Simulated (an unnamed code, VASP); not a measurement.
## GaPO4 in two plane-wave programs

One calculation is typed for both programs; each brings its own data sets and cutoff. How far apart do they land?

Method: plane waves, with VASP 6.6.1 beside it; single point at LDA, in the unnamed code.

**1. Starting point**

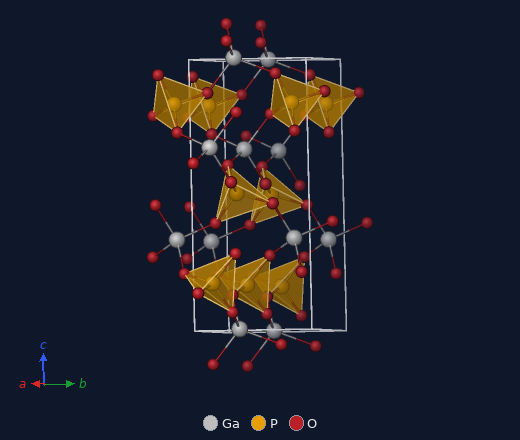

Start, viewed slightly off an axis; gallium light grey, phosphorus orange, oxygen red. 2×1×1 cells are drawn. Some periodic images of atoms are drawn too.

**2. The unnamed code: single point, LDA**

The unnamed code runs on its default PAW (the set named soft_2) files.

With cell and atoms fixed, the geometry can't cause a difference; cores, projectors, grids and the points listed under the comparison can.

Contents of input.yaml:

```yaml
crystal:
  lattice:
    - [4.899, 0.0, 0.0]
    - [-2.4495, 4.2426584531, 0.0]
    - [0.0, 0.0, 11.034]
  atoms:
    - { symbol: Ga, position: [0.5435, 0.5435, 0.0] }
    - { symbol: Ga, position: [0.0, 0.4565, 0.6666666667] }
    - { symbol: Ga, position: [0.4565, 0.0, 0.3333333333] }
    - { symbol: P, position: [0.5442, 0.5442, 0.5] }
    - { symbol: P, position: [0.0, 0.4558, 0.1666666667] }
    - { symbol: P, position: [0.4558, 0.0, 0.8333333333] }
    - { symbol: O, position: [0.5913, 0.8627, 0.4610333333] }
    - { symbol: O, position: [0.1373, 0.7286, 0.7943666667] }
    - { symbol: O, position: [0.2714, 0.4087, 0.1277] }
    - { symbol: O, position: [0.8627, 0.5913, 0.5389666667] }
    - { symbol: O, position: [0.7286, 0.1373, 0.2056333333] }
    - { symbol: O, position: [0.4087, 0.2714, 0.8723] }
    - { symbol: O, position: [0.5931, 0.91, 0.9405333333] }
    - { symbol: O, position: [0.09, 0.6831, 0.2738666667] }
    - { symbol: O, position: [0.3169, 0.4069, 0.6072] }
    - { symbol: O, position: [0.91, 0.5931, 0.0594666667] }
    - { symbol: O, position: [0.6831, 0.09, 0.7261333333] }
    - { symbol: O, position: [0.4069, 0.3169, 0.3928] }
hamiltonian:
  xc: lda
  pseudopotentials: { kind: paw }
kpoints:
  mp_grid: { grid: [5, 5, 2] }
scf:
  occupations: { method: gaussian, width: 0.01 }
  n_extra_bands: 8
output:
  forces: true
  stress: true
  eigenvalues: true
```

On the command line:

```console
> dft run input.yaml --threads 8 --pin off --max-ram 18432MiB --backend cpu --events-out ev --progress --plain --runs-dir out
```

Numbers of over 12 decimals in the logs are rounded to 6 here.

The log of the run:

```text
scf.n_extra_bands = 8 over 63 filled bands (N_el = 126.0): the run solves 71 bands
Engine: dft, aarch64-unknown-linux-gnu
Pseudopotentials: kind: paw
Pseudopotential: Ga, paw, valence charge 13, recommended cutoff 420 eV (normal), Ga.paw
Pseudopotential: P, paw, valence charge 5, recommended cutoff 420 eV (normal), P.paw
Pseudopotential: O, paw, valence charge 6, recommended cutoff 420 eV (normal), O.paw
Functional definition: SPW92
  exchange = slater_x
  correlation = pw_c
Crystal: 18 atoms, lattice volume = 229.339 Å³
Basis set: ecut = 420 eV, 4495 PW (Γ)
Bands: 71, of which v1, the nominal top of the filled ones, is band 63 counted from 1 (62 counted from 0)
Symmetry: 6 space group operations
Space group: P3121 (ITA 152), of the structure as read, at distance tolerance 6.1e-5 Å
k-points: 10 of 50 (time reversal used)
Non-local potential: Ga, projectors of the file, l = 0: 2, l = 1: 2, l = 2: 3, l = 3: 1
Non-local potential: P, projectors of the file, l = 0: 2, l = 1: 2, l = 2: 2
Non-local potential: O, projectors of the file, l = 0: 2, l = 1: 2, l = 2: 1
PAW form: soft (Blöchl's): semilocal exchange-correlation on the pseudo side does not see the compensation charge
PAW frozen core: Ga, regenerated for the run's functional, and the local potential with it (the file was generated under x = pbe(κ = 0.804, μ = 0.219515), c = pbe(β = 0.066725))
PAW frozen core: P, regenerated for the run's functional, and the local potential with it (the file was generated under x = pbe(κ = 0.804, μ = 0.219515), c = pbe(β = 0.066725))
PAW frozen core: O, regenerated for the run's functional, and the local potential with it (the file was generated under x = pbe(κ = 0.804, μ = 0.219515), c = pbe(β = 0.066725))
PAW one-centre angular grid: Ga, 590 points (default); XC on 64 Gauss nodes
PAW one-centre angular grid: P, 110 points (default); XC on 64 Gauss nodes
PAW one-centre angular grid: O, 110 points (default); XC on 64 Gauss nodes
Initial density: superposition of atomic densities (neutral atoms: chi_scale 0, normalization atom), corrected by the library's trained network
Initial wavefunctions: pseudopotential atomic-orbital guess
Functional: x = slater, c = lda
SCF iter   1: F=—  HF=-19970.682310 eV  |F-HF|=—  |Δ(HF+E_count)|=         —  Δρ=1.45e-2  dr2=4.15e-1  ethr=1.77e-3  ⟨swp⟩=10.4  Hψ=3967  notcnv=0
preconditioner: auto → Resta (q_TF=auto, 2.469 Å⁻¹)  ε∞=3.9  [insulator: Δε(μ)=4.497 eV  Ē_g=16.080 eV  σ=0.010 eV  W_gap=1.00  n_scr=50 (ndim 8)  ℏωp=27.5 eV  f_vac=0.151  D(μ)=0.00/eV (n_scr^D=0)  ε∞_Penn≈3.9]
SCF iter   2: F=—  HF=-19970.561904 eV  |F-HF|=—  |Δ(HF+E_count)|=   1.20e-1  Δρ=3.55e-3  dr2=1.68e-2  ethr=3.29e-4  ⟨swp⟩=3.5  Hψ=1320  notcnv=0  defer=24
SCF iter   3: F=—  HF=-19970.557724 eV  |F-HF|=—  |Δ(HF+E_count)|=   4.18e-3  Δρ=1.69e-3  dr2=5.38e-3  ethr=1.33e-5  ⟨swp⟩=4.5  Hψ=1228  notcnv=0  defer=24
SCF iter   4: F=—  HF=-19970.556416 eV  |F-HF|=—  |Δ(HF+E_count)|=   1.31e-3  Δρ=3.43e-4  dr2=2.23e-4  ethr=4.27e-6  ⟨swp⟩=3.3  Hψ=1279  notcnv=0  defer=24
SCF iter   5: F=—  HF=-19970.556334 eV  |F-HF|=—  |Δ(HF+E_count)|=   8.15e-5  Δρ=1.52e-4  dr2=5.00e-5  ethr=1.77e-7  ⟨swp⟩=2.5  Hψ=1289  notcnv=0  defer=24
SCF iter   6: F=—  HF=-19970.556092 eV  |F-HF|=—  |Δ(HF+E_count)|=   2.42e-4  Δρ=3.68e-5  dr2=3.87e-6  ethr=3.97e-8  ⟨swp⟩=2.2  Hψ=1207  notcnv=0  defer=24
SCF iter   7: F=—  HF=-19970.556094 eV  |F-HF|=—  |Δ(HF+E_count)|=   1.59e-6  Δρ=6.27e-6  dr2=1.21e-7  ethr=3.07e-9  ⟨swp⟩=3.0  Hψ=1511  notcnv=0  defer=24
SCF iter   8: F=-19970.556094 eV  HF=-19970.556094 eV  |F-HF|=3.67e-8  |Δ(HF+E_count)|=   6.30e-8  Δρ=5.14e-6  dr2=4.64e-8  ethr=7.94e-11  ⟨swp⟩=17.1  Hψ=3379  notcnv=0
SCF 1 converged in 8 iterations: F = -19970.556094 eV  dr2 = 4.64e-8
  greatest PAW one-centre occupation: 0.996 electrons in one spin orbital (limit 2), on the Ga atom at site 1 (counted from 0), in its partial waves of l = 2
SCF converged after 8 iterations
Free energy (F): -19970.556094 eV
Harris-Foulkes:  -19970.556094 eV  (|F-HF|=3.67e-8)
Internal energy: -19970.556094 eV  (E = F + TS)
E sigma→0 (E₀):  -19970.556094 eV
Fermi energy:    5.341358 eV
--- Per-component energies (eV) ---
  E_band       = -659.962778
  E_kinetic    = 2702.710903
  E_local      = -12600.100250  (includes V_loc(G=0)·N_el)
  E_nonlocal   = 2004.614530
  E_hartree    = 5237.328730
  E_xc         = -1256.906546
  E_vxc        = -1474.647224  (∫ρ·V_xc dr)
  E_paw        = -9162.226111  (= ΣΔE_a)
  E_vpaw       = -1767.227462  (= ΣTr[D̂ρ^β])
  E_aug_tail   = 0.030043  (compensation charges beyond the density's cutoff)
  E_ewald      = -6902.707947
  E_core_change = 6.700552  (= ΣΔE_core)
  E_smearing   = -0.000000  (= −TS)
  E_closure    = -0.000000  (closes the sum)
  Σ components = -19970.556094   (vs F -19970.556094, Δ=0.00e0)
--- Forces (eV/Å), atoms counted from 1 ---
  atom   1  Ga     0.02315583     0.04010708     0.00000000
  atom   2  Ga     0.02315583    -0.04010708    -0.00000000
  atom   3  Ga    -0.04631166     0.00000000     0.00000000
  atom   4  P     -0.23286982    -0.40334236    -0.00000000
  atom   5  P     -0.23286982     0.40334236     0.00000000
  atom   6  P      0.46573964     0.00000000    -0.00000000
  atom   7  O     -0.26364758     0.50216328    -0.23607610
  atom   8  O     -0.30306237    -0.47940715    -0.23607610
  atom   9  O      0.56670995    -0.02275614    -0.23607610
  atom  10  O      0.56670995     0.02275614     0.23607610
  atom  11  O     -0.26364758    -0.50216328     0.23607610
  atom  12  O     -0.30306237     0.47940715     0.23607610
  atom  13  O      0.11965641    -0.21170308     0.28340418
  atom  14  O      0.12351204     0.20947703     0.28340418
  atom  15  O     -0.24316845     0.00222605     0.28340418
  atom  16  O     -0.24316845    -0.00222605    -0.28340418
  atom  17  O      0.11965641     0.21170308    -0.28340418
  atom  18  O      0.12351204    -0.20947703    -0.28340418
  max |Σ_I F_I| component: 2.22e-16 eV/Å
--- Stress (GPa, compression-positive) ---
       -0.256562       0.000000       0.000000
        0.000000      -0.256562      -0.000000
        0.000000      -0.000000      -0.814174
  P = ⅓ Tr σ = -0.4424 GPa (-4.424 kbar)
--- Band table (eV; the first three rows and the last of 10) ---
  k-point 0: bands = [... 59 lower, 2.5442, 2.8458, 2.9109, 2.9109, 7.6695, 9.3750, 9.3750, 11.4775, ... 4 higher]
  k-point 1: bands = [... 59 lower, 2.8249, 2.8427, 2.8427, 2.9313, 8.2294, 8.2294, 10.0654, 11.2772, ... 4 higher]
  k-point 2: bands = [... 59 lower, 2.5615, 2.8340, 2.8968, 2.9584, 8.2358, 9.4643, 9.6145, 11.3642, ... 4 higher]
  k-point 9: bands = [... 59 lower, 2.7463, 2.8331, 2.9153, 2.9593, 9.5947, 9.6238, 9.9322, 11.2856, ... 4 higher]
```

Elapsed: 4.7 s, on 8 threads of Arm Neoverse N1, shared host; peak memory 0.85 GiB; 34 s of CPU time.

In the SCF lines HF is the Harris–Foulkes energy and dr2 the Hartree energy of the density residual, in eV; the loop may stop once dr2 is under the threshold and the program's other checks hold. Hψ counts applications of the Hamiltonian.

The run ends at a pressure of -0.44 GPa, with forces up to 0.61 eV/Å.

**3. VASP: single point, LDA**

The same cell, functional (in two slightly different forms), mesh and smearing now go to VASP, with its own data sets and cutoff.

Lines of VASP's logs that name or quote its potential files are left out.

Contents of INCAR:

```
SYSTEM = GaPO4
PREC = Accurate
ENCUT = 520
EDIFF = 1E-07
NELM = 100
ISMEAR = 0
SIGMA = 0.01
LREAL = .FALSE.
ALGO = Normal
GGA = CA
NBANDS = 81
LORBIT = 11
LWAVE = .FALSE.
LCHARG = .FALSE.
KPAR = 4
NCORE = 2
```

Contents of POSCAR:

```
GaPO4
1.0
    4.8990000000      0.0000000000      0.0000000000
   -2.4495000000      4.2426584531      0.0000000000
    0.0000000000      0.0000000000     11.0340000000
Ga P O
3 3 12
Direct
    0.5435000000      0.5435000000      0.0000000000
    0.0000000000      0.4565000000      0.6666666667
    0.4565000000      0.0000000000      0.3333333333
    0.5442000000      0.5442000000      0.5000000000
    0.0000000000      0.4558000000      0.1666666667
    0.4558000000      0.0000000000      0.8333333333
    0.5913000000      0.8627000000      0.4610333333
    0.1373000000      0.7286000000      0.7943666667
    0.2714000000      0.4087000000      0.1277000000
    0.8627000000      0.5913000000      0.5389666667
    0.7286000000      0.1373000000      0.2056333333
    0.4087000000      0.2714000000      0.8723000000
    0.5931000000      0.9100000000      0.9405333333
    0.0900000000      0.6831000000      0.2738666667
    0.3169000000      0.4069000000      0.6072000000
    0.9100000000      0.5931000000      0.0594666667
    0.6831000000      0.0900000000      0.7261333333
    0.4069000000      0.3169000000      0.3928000000
```

Contents of KPOINTS:

```
Automatic mesh
0
Gamma
5 5 2
0 0 0
```

PAW data sets: Ga_d, P and O (PBE family, release 64).

On the command line:

```console
> mpirun -np 8 vasp_std
```

The log of the run:

```text
[banner, memory and clock lines left out]
running    8 mpi-ranks, on    1 nodes
 distrk:  each k-point on    2 cores,    4 groups
 distr:  one band on    2 cores,    1 groups

 POSCAR found type information on POSCAR GaP O
 POSCAR found :  3 types and      18 ions
|                                                                             |
|               ----> ADVICE to this user running VASP <----                  |
|                                                                             |
|     You have a (more or less) 'large supercell' and for larger cells it     |
|     might be more efficient to use real-space projection operators.         |
|     Therefore, try LREAL= Auto in the INCAR file.                           |
|     Mind: For very accurate calculation, you might also keep the            |
|     reciprocal projection scheme (i.e. LREAL=.FALSE.).                      |
|                                                                             |

|                                                                             |
|               ----> ADVICE to this user running VASP <----                  |
|                                                                             |
|     You enforced a specific xc type in the INCAR file but a different       |
|     [... a line on the potential file left out ...]
|     I HOPE YOU KNOW WHAT YOU ARE DOING!                                     |
|                                                                             |

 LDA part: xc-table for (Slater(with rela. corr.)+CA(PZ))
 , standard interpolation
 POSCAR, INCAR and KPOINTS ok, starting setup
 FFT: planning ... GRIDC
 FFT: planning ... GRID_SOFT
 FFT: planning ... GRID
 WAVECAR not read
 entering main loop
       N       E                     dE             d eps       ncg     rms          rms(c)
DAV:   1     0.180134499929E+04    0.18013E+04   -0.56169E+04  2013   0.212E+03
DAV:   2     0.230550818577E+03   -0.15708E+04   -0.14320E+04  1844   0.694E+02
DAV:   3    -0.123495637586E+03   -0.35405E+03   -0.34494E+03  1896   0.240E+02
DAV:   4    -0.152068416632E+03   -0.28573E+02   -0.28307E+02  2176   0.766E+01
DAV:   5    -0.153048608693E+03   -0.98019E+00   -0.97738E+00  2272   0.131E+01    0.385E+01
DAV:   6    -0.136281148979E+03    0.16767E+02   -0.56349E+01  2840   0.645E+01    0.190E+01
DAV:   7    -0.136549618892E+03   -0.26847E+00   -0.81219E+00  1904   0.102E+01    0.611E+00
DAV:   8    -0.136404488685E+03    0.14513E+00   -0.80575E-01  2536   0.515E+00    0.194E+00
DAV:   9    -0.136375361108E+03    0.29128E-01   -0.12771E-01  2896   0.413E+00    0.404E-01
DAV:  10    -0.136375253064E+03    0.10804E-03   -0.18935E-02  2397   0.104E+00    0.230E-01
DAV:  11    -0.136375230686E+03    0.22378E-04   -0.25523E-03  2496   0.282E-01    0.961E-02
DAV:  12    -0.136375281754E+03   -0.51068E-04   -0.37228E-04  2042   0.976E-02    0.226E-02
DAV:  13    -0.136375276978E+03    0.47754E-05   -0.57168E-05  3000   0.849E-02    0.916E-03
DAV:  14    -0.136375277232E+03   -0.25341E-06   -0.11686E-05  1872   0.157E-02    0.424E-03
DAV:  15    -0.136375277308E+03   -0.76165E-07   -0.75444E-07  2272   0.513E-03
   1 F= -.13637528E+03 E0= -.13637528E+03  d E =-.638552E-21
```

(Part 1 of 2 ends here.)

[Lines on the potential files, build, host, timing and source positions are cut from VASP's logs without a mark.]

[Logs are printed without paths, hosts, clocks, repeated set-up lines and the standing remarks that a program may print on its own settings, such as how far it seeks lower states.]

[Hosts, paths, dates, database ids (printed as entryN), source tags and the programs' standing remarks are cut or masked in the printed files.]
